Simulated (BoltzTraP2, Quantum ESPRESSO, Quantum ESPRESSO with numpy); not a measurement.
# What limits the mobility in BN

Wanted: Fröhlich constants, polaron energies and a first estimate of mobilities in BN.

Calculated with Quantum ESPRESSO 7.5; DFT LDA, scalar-relativistic, plane waves, PseudoDojo norm-conserving pseudopotentials.

**Measured values to reproduce.**

For BN, zinc blende (cubic) (commercial high-pressure high-temperature grown grain, about 200 um), “Strong Confinment of optical fields using localised surface phonon polaritons in cubic Boron Nitride” (2018, arxiv:1812.11146) gives, by Raman scattering, 488 nm excitation: Raman mode (TO phonon at Gamma) 1056 cm⁻¹.

### Step 1. Set-up

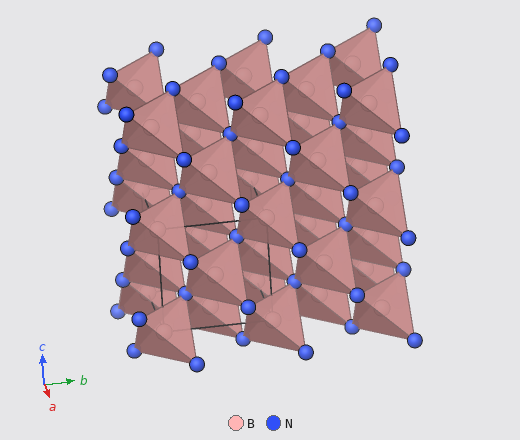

Start, viewed slightly off an axis; boron pink, nitrogen blue. 1×2×2 cells are drawn. This picture shows the conventional cell, with its axes. Some periodic images of atoms are drawn too.

### Step 2. Ground state

The self-consistent density of the unstrained cell, on which its band runs build.

The input, scf.in:

```
&control
   calculation = 'scf'
   prefix = 'x'
   outdir = './tmp'
   pseudo_dir = './pseudo'
   tprnfor = .true.
   tstress = .true.
/
&system
   ibrav = 0
   nat = 2
   ntyp = 2
   ecutwfc = 84.0
   occupations = 'fixed'
   nbnd = 6
/
&electrons
   conv_thr = 1.0d-12
   mixing_beta = 0.7
   electron_maxstep = 100
/
ATOMIC_SPECIES
 B      10.8100  B.upf
 N      14.0070  N.upf
CELL_PARAMETERS angstrom
     0.000000000    1.813001000    1.813001000
     1.813001000    0.000000000    1.813001000
     1.813001000    1.813001000    0.000000000
ATOMIC_POSITIONS crystal
 B      0.000000000   0.000000000   0.000000000
 N      0.250000000   0.250000000   0.250000000
K_POINTS automatic
 12 12 12 0 0 0
```

Started as:

```bash
$ OMP_NUM_THREADS=1 mpirun -n 8 pw.x -nk 8 -in scf.in > scf.out
```

The log of the run:

```text
Program PWSCF v.7.5

     This program is part of the open-source Quantum ESPRESSO suite
     for quantum simulation of materials; please cite
         "P. Giannozzi et al., J. Phys.:Condens. Matter 21 395502 (2009);
         "P. Giannozzi et al., J. Phys.:Condens. Matter 29 465901 (2017);
         "P. Giannozzi et al., J. Chem. Phys. 152 154105 (2020);
     in publications or presentations arising from this work. More details at

     Message from routine setup:
[...]
Total force =     0.000000     Total SCF correction =     0.000000

     Computing stress (Cartesian axis) and pressure

          total   stress  (Ry/bohr**3)                   (kbar)     P=     -138.99
[...]
-0.00000000  -0.00094486  -0.00000000           -0.00     -138.99       -0.00
  -0.00000000  -0.00000000  -0.00094486           -0.00       -0.00     -138.99

     Writing all to output data dir ./tmp/x.save/ :
     XML data file, charge density, pseudopotentials, collected wavefunctions

   JOB DONE.
[key lines of the parts left out:]
!    total energy              =     -26.85055955 Ry
convergence has been achieved in  17 iterations
```

It took 2.2 s on 8 MPI ranks of Arm Neoverse V2, shared host; peak memory 0.08 GiB.

This step gave:

```yaml
free_energy: -365.3205 eV
energy_per_atom: -182.6602 eV
volume_per_atom: 5.959 Å³
pressure: -13.90 GPa
gap_on_the_ground_state_mesh: 4.407 eV
```

At this level the gap is 4.41 eV on the k-mesh of the self-consistent run, which can miss the band edges.

### Step 3. Effective masses

The curvature is taken from levels at small steps around each extremum, in 13 directions and at two step lengths.

The input, bands.in:

```
&control
  verbosity = 'high'
   calculation = 'bands'
   prefix = 'x'
   outdir = './tmp'
   pseudo_dir = './pseudo'
/
&system
  nbnd = 12
   ibrav = 0
   nat = 2
   ntyp = 2
   ecutwfc = 84.0
   occupations = 'fixed'
/
&electrons
  diago_full_acc = .true.
  diago_thr_init = 1.0d-9
   conv_thr = 1.0d-12
   mixing_beta = 0.7
   electron_maxstep = 100
/
ATOMIC_SPECIES
 B      10.8100  B.upf
 N      14.0070  N.upf
CELL_PARAMETERS angstrom
     0.000000000    1.813001000    1.813001000
     1.813001000    0.000000000    1.813001000
     1.813001000    1.813001000    0.000000000
ATOMIC_POSITIONS crystal
 B      0.000000000   0.000000000   0.000000000
 N      0.250000000   0.250000000   0.250000000
K_POINTS crystal
 106
   0.000000000 -0.500000000 -0.500000000 1
   0.000000000 -0.488458077 -0.488458077 1
   0.011541923 -0.500000000 -0.488458077 1
   0.011541923 -0.488458077 -0.500000000 1
   0.008161372 -0.491838628 -0.483677256 1
  -0.008161372 -0.491838628 -0.500000000 1
   0.008161372 -0.483677256 -0.491838628 1
  -0.008161372 -0.500000000 -0.491838628 1
      [... 98 more points cut here ...]
```

Started as:

```bash
$ OMP_NUM_THREADS=1 mpirun -n 8 pw.x -nk 8 -in bands.in > bands.out
```

The log of the run:

```text
[banner, memory and clock lines left out]
Program PWSCF v.7.5

     Atomic positions and unit cell read from directory:
     ./tmp/x.save/

     Message from routine setup:
     using ibrav=0 with symmetry is DISCOURAGED, use correct ibrav instead

     G-vector sticks info

     bravais-lattice index     =            0
     lattice parameter (alat)  =       4.8452  a.u.
     unit-cell volume          =      80.4305 (a.u.)^3
     number of atoms/cell      =            2
     number of atomic types    =            2
     number of electrons       =         8.00
[...]
31.0728  37.5223  44.2423  44.2423

          k =-0.7071 0.0163-0.0000 (  1034 PWs)   bands (ev):

    -3.5795   1.9435   5.8667   5.8691  15.1906  19.9791  28.2977  28.3093
    31.0728  37.5088  44.1847  44.2217

          k =-0.7071 0.0000 0.0163 (  1034 PWs)   bands (ev):

    -3.5795   1.9435   5.8667   5.8691  15.1906  19.9791  28.2977  28.3093
    31.0728  37.5088  44.1847  44.2217

     [... levels at further points cut ...]
          k = 0.0071-0.0071-0.0071 (  1046 PWs)   bands (ev):

    -9.1917  10.7496  10.7609  10.7609  19.4697  19.4699  19.4699  21.0658
    35.0643  38.5037  38.5037  38.8688

     XML data file, pseudopotentials, collected wavefunctions
```

Run time: 2.2 s. Hardware: 8 MPI ranks; peak memory 0.08 GiB.

This step gave:

| Property | Result |
| --- | --- |
| gap | 4.407 eV |
| least direct gap at the extrema | 8.702 eV |

Principal masses from central differences at 0.008 and 0.03 1/Å; none where several bands meet, where no mass tensor could be fitted or where the gap at the point is too small for a parabola; 0.04 and 0.08 1/Å away from Γ, where the plane-wave count jumps with k. Band extrema:

| band | point | k1 | k2 | k3 | valleys in the zone | degeneracy | E - E_VBM (eV) | direct gap there (eV) | m1 (m_e) | m2 (m_e) | m3 (m_e) | DOS mass of one valley (m_e) | conductivity mass (m_e) | non-parabolicity (1/eV) |
| --- | --- | --- | --- | --- | --- | --- | --- | --- | --- | --- | --- | --- | --- | --- |
| conduction | X | 0 | -0.5 | -0.5 | 3 | 1 | 4.407 | 9.293 | 0.301 | 0.301 | 0.911 | 0.436 | 0.388 | - |
| valence | Γ | 0 | 0 | 0 | 1 | 3 | 0 | 8.702 | - | - | - | - | - | - |

The refined gap is 4.407 eV, within a few meV of the value on the ground-state mesh. The valence top is threefold here, which spin–orbit coupling would split.

### Step 4. Deformation potentials

Levels of different cells share no zero. Differences between bands need none; single edges are taken against the potential at the nuclei.

This step: DFT LDA, scalar-relativistic, plane waves, PseudoDojo norm-conserving pseudopotentials (Quantum ESPRESSO with numpy post-processing).

This step gave:

```yaml
bulk_modulus: 349.7 GPa
conduction_volume_potential: 0.568 eV, from the electrostatic potential at the nuclei
valence_volume_potential: 1.943 eV, from the electrostatic potential at the nuclei
c11: 756.2 GPa
c12: 145.5 GPa
c44: 436 GPa
shear_deformation_potential_b: -3.299 eV (Bir-Pikus, valence band at Γ)
shear_deformation_potential_d: -2.597 eV (Bir-Pikus, valence band at Γ)
u_of_the_x_valleys: 17.37 eV, Herring-Vogt Xi_u of that conduction valley
effective_acoustic_potentials: 10.84, 5.98 eV, electrons and holes, as the scattering model takes them: the volume part, with a shear part where a uniaxial potential or b and d were obtained; below cubic symmetry the r.m.s. over the strain directions that were run, each counted once
volume_deformation_potential_of_the_gap: -1.375 eV, dE_gap/dlnV
pressure_coefficient_of_the_gap: 3.9 meV/GPa
```

Central differences at +-0.01; hydro per unit volume strain; trig: xy = yz = xz; mean over a degenerate set; potential at the nuclei: smooth potential under a Gaussian of 0.2 Å, mean over atoms; neither reference gives absolute potentials. Deformation, by row:

| strain | band | point | kx (Å⁻¹) | ky (Å⁻¹) | kz (Å⁻¹) | dE/d(strain), from the electrostatic potential at the nuclei (eV) | the same from the deepest semicore band (eV) | lowest branch less the mean (eV) | highest branch less the mean (eV) |
| --- | --- | --- | --- | --- | --- | --- | --- | --- | --- |
| hydro | conduction | X | -1.733 | 0 | 0 | 0.568 | - | - | - |
| hydro | valence | Γ | 0 | 0 | 0 | 1.943 | - | 0 | 0 |
| zz | conduction | X | -1.733 | 0 | 0 | -5.224 | - | - | - |
| zz | conduction | X | 0 | 0 | -1.733 | 12.15 | - | - | - |
| zz | valence | Γ | 0 | 0 | 0 | 1.945 | - | -6.599 | 3.299 |
| trig | conduction | X | -1.733 | 0 | 0 | 0.142 | - | - | - |
| trig | valence | Γ | 0 | 0 | 0 | -0.047 | - | -8.995 | 4.497 |

One per cent more volume, by uniform scaling, moves the gap of 4.41 eV by -14 meV.

### Step 5. Linear response at Γ

Polar scattering is set by the two dielectric constants and the longitudinal optical modes, which linear response at the zone centre gives.

This step: DFT LDA, scalar-relativistic, plane waves, PseudoDojo norm-conserving pseudopotentials (Quantum ESPRESSO 7.5).

The input, ph.in:

```
phonons
&inputph
   prefix = 'x'
   outdir = './tmp'
   fildyn = 'g.dyn'
   tr2_ph = 1.0d-16
   epsil = .true.
/
0.000000000 0.000000000 0.000000000
```

scf.in is that of step 2.

Started as:

```bash
$ OMP_NUM_THREADS=1 mpirun -n 8 ph.x -nk 8 -in ph.in > ph.out
```

The log of the run:

```text
[banner, memory and clock lines left out]
Program PHONON v.7.5

     ./tmp/x.save/

     IMPORTANT: XC functional enforced from input :
     Exchange-correlation= PW
                           (   1   4   0   0   0   0   0)
     Any further DFT definition will be discarded
     Please, verify this is what you really want

     G-vector sticks info

     Reading collected, re-writing distributed wavefunctions in ./tmp/

     Number and degeneracy of irreps per q-point
       N         xq(1)         xq(2)         xq(3)   N irreps
[...]
freq (    1) =       0.058099 [THz] =       1.937959 [cm-1]
     freq (    2) =       0.058099 [THz] =       1.937959 [cm-1]
     freq (    3) =       0.058099 [THz] =       1.937959 [cm-1]
     freq (    4) =      30.597720 [THz] =    1020.630070 [cm-1]
     freq (    5) =      30.597720 [THz] =    1020.630070 [cm-1]
     freq (    6) =      30.597720 [THz] =    1020.630070 [cm-1]
 **************************************************************************

     Mode symmetry, T_d (-43m)  point group:

     freq (   1-   3) =          1.9  [cm-1]   --> T_2  G_15 P_4   I+R
     freq (   4-   6) =       1020.6  [cm-1]   --> T_2  G_15 P_4   I+R
```

Elapsed: 12 s, on 8 MPI ranks; peak memory 0.21 GiB; 93 s of CPU time.

This step gave:

- Γ frequencies: 1.94, 1.94, 1.94, 1021, 1021, 1021 cm⁻¹ (negative: imaginary), no sum rule, no LO-TO term
- Γ symmetry: T_2 G_15 P_4 I+R, T_2 G_15 P_4 I+R, T_2 G_15 P_4 I+R, T_2 G_15 P_4 I+R, T_2 G_15 P_4 I+R, T_2 G_15 P_4 I+R

ε∞:

```
4.54 0.00 0.00
0.00 4.54 0.00
0.00 0.00 4.54
```

Born charge (rows field, columns displacement), before the sum rule (e), principal values of the symmetric part by kind of site:

| atom | atoms with these values | low | middle | high | mean |
| --- | --- | --- | --- | --- | --- |
| B1 | 1 | 1.90 | 1.90 | 1.90 | 1.90 |
| N2 | 1 | -1.90 | -1.90 | -1.90 | -1.90 |

In full for B1:

```
1.90 0.00 0.00
0.00 1.90 0.00
0.00 0.00 1.90
```

Normalised displacements of the dynamical-matrix file; no sum rule. Modes at Γ, with each element's share of the kinetic energy:

| mode | frequency (cm⁻¹) | symmetry | B % | N % |
| --- | --- | --- | --- | --- |
| 1 | 1.9 | T_2 G_15 P_4 I+R | 44 | 56 |
| 2 | 1.9 | T_2 G_15 P_4 I+R | 44 | 56 |
| 3 | 1.9 | T_2 G_15 P_4 I+R | 44 | 56 |
| 4 | 1020.6 | T_2 G_15 P_4 I+R | 56 | 44 |
| 5 | 1020.6 | T_2 G_15 P_4 I+R | 56 | 44 |
| 6 | 1020.6 | T_2 G_15 P_4 I+R | 56 | 44 |

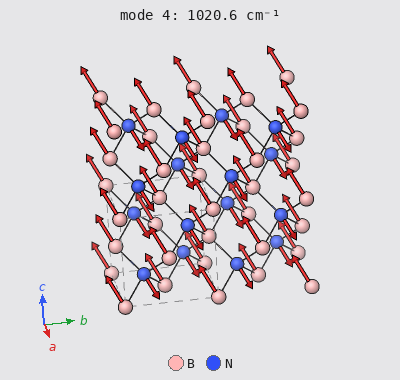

Displacement patterns of mode 4 at Γ; arrows are exaggerated. Bonds to atoms that aren't drawn are left out. 1×2×2 conventional cells are drawn. Some periodic images of atoms are drawn too.

### Step 6. Modes, infrared intensities and the static constant

The dynamical matrix is diagonalised with the sum rule, and the modes' dipoles give the ionic part of the static constant.

The input, dynmat.in:

```
&input
   fildyn = 'g.dyn'
   asr = 'simple'
   fileig = 'dynmat.eig'
   lperm = .true.
/
```

Started as:

```bash
$ dynmat.x -in dynmat.in > dynmat.out
```

The log of the run:

```text
[banner, memory and clock lines left out]
Program DYNMAT v.7.5

     Reading Dynamical Matrix from file g.dyn
     ...Force constants read
     ...epsilon and Z* read
     A direction for q was not specified:TO-LO splitting will be absent

     Polarizability (A^3 units)
     multiply by 0.458495 for Clausius-Mossotti correction
         3.360490   -0.000000   -0.000000
        -0.000000    3.360490    0.000000
        -0.000000    0.000000    3.360490

     IR activities are in (D/A)^2/amu units

# mode   [cm-1]    [THz]      IR
    1      0.00    0.0000    0.0000
    2      0.00    0.0000    0.0000
    3      0.00    0.0000    0.0000
    4   1020.63   30.5977   13.5892
    5   1020.63   30.5977   13.5892
    6   1020.63   30.5977   13.5892

Electronic dielectric permittivity tensor (relative, adimensional)
[...]
... with zone-center polar mode contributions
[...]
0.000000    6.877606    0.000000
         0.000000    0.000000    6.877606
```

The job ended after 0.47 s (1 thread; peak memory 0.21 GiB).

This step gave:

```
frequencies : 0, 0, 0, 1021, 1021, 1021 cm⁻¹
```

Unit eigenvectors of the mass-weighted matrix after the sum rule; no LO-TO term. Modes at Γ, with each element's share of the kinetic energy:

| mode | frequency (cm⁻¹) | symmetry | B % | N % |
| --- | --- | --- | --- | --- |
| 1 | 0.0 | T_2 G_15 P_4 I+R | 44 | 56 |
| 2 | 0.0 | T_2 G_15 P_4 I+R | 44 | 56 |
| 3 | 0.0 | T_2 G_15 P_4 I+R | 44 | 56 |
| 4 | 1020.6 | T_2 G_15 P_4 I+R | 56 | 44 |
| 5 | 1020.6 | T_2 G_15 P_4 I+R | 56 | 44 |
| 6 | 1020.6 | T_2 G_15 P_4 I+R | 56 | 44 |

Each mode apart, no LO-TO term. Lines of the infrared spectrum (strongest = 100):

| position (cm⁻¹) | lines merged | label | IR intensity, relative |
| --- | --- | --- | --- |
| 1021 | 3 | T_2 G_15 P_4 I+R | 100 |

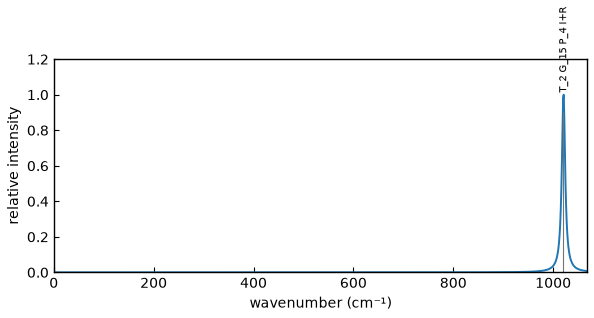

The infrared spectrum, broadened with Lorentzians of width 8 cm⁻¹; bars mark the lines.

ε₀ (ions relaxed, fixed cell):

```
6.88 0.00 0.00
0.00 6.88 0.00
0.00 0.00 6.88
```

### Step 7. Zone-centre modes with the field of longitudinal waves

The input, dynmat.in:

```
&input
   fildyn = 'g.dyn'
   asr = 'simple'
   fileig = 'dynmat.eig'
   q(1) = 1.0
   q(2) = 0.0
   q(3) = 0.0
/
```

Started as:

```bash
$ dynmat.x -in dynmat.in > dynmat.out
```

The log of the run:

```text
[banner, memory and clock lines left out]
Program DYNMAT v.7.5

     Reading Dynamical Matrix from file g.dyn
     ...Force constants read
     ...epsilon and Z* read

     Polarizability (A^3 units)
     multiply by 0.458495 for Clausius-Mossotti correction
         3.360490   -0.000000   -0.000000
        -0.000000    3.360490    0.000000
        -0.000000    0.000000    3.360490

     IR activities are in (D/A)^2/amu units

# mode   [cm-1]    [THz]      IR
    1     -0.00   -0.0000    0.0000
    2     -0.00   -0.0000    0.0000
    3      0.00    0.0000    0.0000
    4   1020.63   30.5977   13.5892
    5   1020.63   30.5977   13.5892
    6   1255.77   37.6469   13.5892
```

Elapsed: 0.47 s, on 1 thread; peak memory 0.21 GiB.

This step gave:

```yaml
frequencies: 0, 0, 0, 1021, 1021, 1256 cm⁻¹
```

### Step 8. Models fed with these numbers

The masses and dielectric data now enter closed formulas: Feynman's polaron for polar coupling, and, with the potentials and the stiffness, relaxation times for acoustic, polar and impurity scattering.

This step: DFT LDA, scalar-relativistic, plane waves, PseudoDojo norm-conserving pseudopotentials (Quantum ESPRESSO with numpy post-processing).

Numbers from this step:

```yaml
electron_hydrogenic_level: 112 meV, effective-mass donor or acceptor, conductivity mass and static constant
electron_bohr_radius: 9.38 Å
hole_hydrogenic_level: 178 meV, effective-mass donor or acceptor, conductivity mass and static constant
hole_bohr_radius: 5.88 Å
froehlich_estimate_of_the_gap_shift: -174.8 meV, zero-point, weak-coupling estimate
wannier_exciton_binding: 157, 68.6 meV, with eps_inf and with eps_static
```

Parabolic valleys; elastic rates added, polar scattering with in-scattering (Rode's ladder). Electrons at 300 K, model:

| n = N_ionised (cm^-3) | mobility (cm²/Vs) | \|S\| (uV/K) | conductivity (S/cm) | power factor (uW/cm K²) |
| --- | --- | --- | --- | --- |
| 1.00e15 | 2540 | 1048 | 0.408 | 0.448 |
| 1.00e16 | 2010 | 868 | 3.21 | 2.42 |
| 1.00e17 | 1060 | 701 | 16.9 | 8.33 |
| 1.00e18 | 366 | 524 | 58.7 | 16.1 |
| 1.00e19 | 159 | 310 | 254 | 24.4 |
| 1.00e20 | 101 | 113 | 1610 | 20.7 |

Parabolic valleys; elastic rates added, polar scattering with in-scattering (Rode's ladder). Holes at 300 K, model:

| n = N_ionised (cm^-3) | mobility (cm²/Vs) | \|S\| (uV/K) | conductivity (S/cm) | power factor (uW/cm K²) |
| --- | --- | --- | --- | --- |
| 1.00e15 | 1530 | 1145 | 0.245 | 0.322 |
| 1.00e16 | 1270 | 961 | 2.04 | 1.88 |
| 1.00e17 | 721 | 793 | 11.6 | 7.26 |
| 1.00e18 | 248 | 620 | 39.8 | 15.3 |
| 1.00e19 | 86 | 414 | 138 | 23.6 |
| 1.00e20 | 62.5 | 188 | 1000 | 35.3 |

[end of part 1 of 2]

[Launcher and loader lines and one remark on files are left out of these logs.]

[Logs are printed without paths, hosts, clocks, repeated set-up lines and the standing remarks that a program may print on its own settings, such as how far it seeks lower states.]

[Hosts, paths, dates, database ids (printed as entryN), source tags and the programs' standing remarks are cut or masked in the printed files.]
